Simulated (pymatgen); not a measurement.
# Reading strain from powder lines: Mn₂N

Mn₂N, trigonal, space group P3̄m1 (No. 164); a = 2.824 Å and c = 4.402 Å (computed by DFT). Kinematic patterns for X-rays of 0.2066 Å, computed for this cell and for copies with all axes scaled by −1.0 % and +2.0 %.

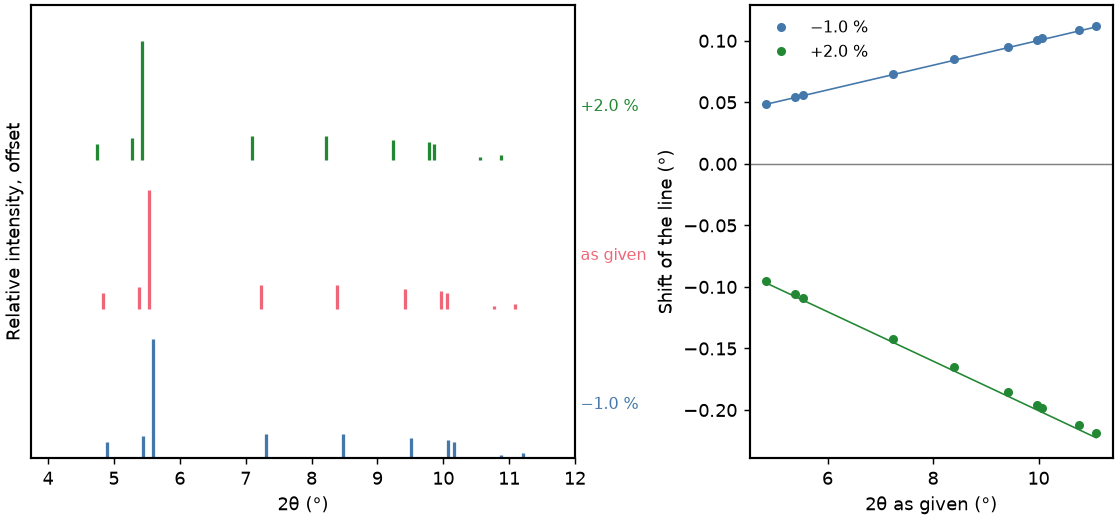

When every axis grows by 2.0 %, (100) at 4.84° moves by −0.09° and (202) at 11.09° by −0.22°. Differentiating Bragg's law gives Δ(2θ) = −2 tan θ · Δd/d (the curves on the right), so the same strain shifts lines at high angles most. That's why lattice constants are best taken from them. Whether Mn₂N takes this structure at room conditions isn't tested here.

Wall times of the underlying runs (pymatgen, X-ray powder pattern, Mn2N): 2 runs, 1.5 to 1.6 s each, on 1 thread of Arm Neoverse V1, shared host.
